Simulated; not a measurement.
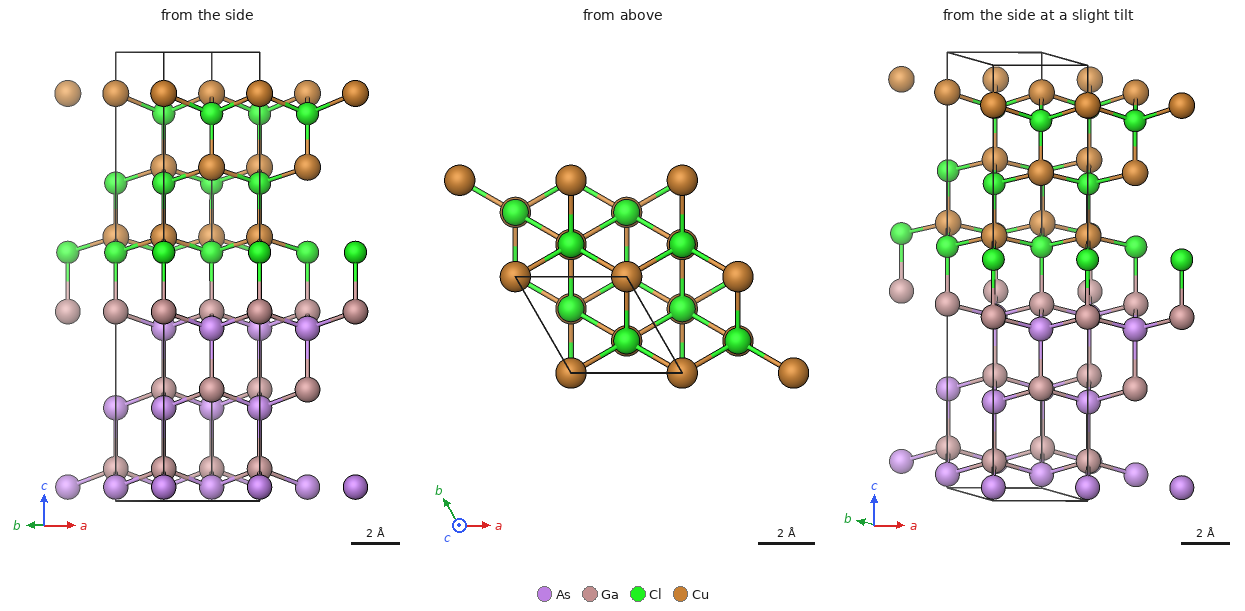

A ball-and-stick picture of a periodic stack of two materials, seen from the side, from above and from the side at a slight tilt; the box is the simulation cell in a reduced setting, and 2×2 cells are drawn in the plane (a layer on the cell's face shows at both ends).

Q: Identify both sides of the interface and their planes.

A: GaAs (1 1 1) (F-43m, 6 atoms) and CuCl (1 1 1) (F-43m, 6 atoms).

Q: Give the in-plane cell and the period of the stack.

A: The in-plane vectors are 4.00 and 4.00 Å long, those of GaAs, to which CuCl is strained; the stack repeats after 18.7 Å.

The atoms and the stacking vector were relaxed with the program, DFT PBEsol, scalar-relativistic, plane waves, PAW, the in-plane cell held. The two parents, named as they started, are listed structures, not always the stable forms, and thin layers can change their stacking on relaxation.

The PBEsol cell relaxation behind this (12 atoms in its input) needed 17 min on 2 threads of Intel Xeon Platinum 8259CL (Skylake/Cascade Lake), with a peak memory of 1.3 GiB. The host was shared, and the program was a development build.
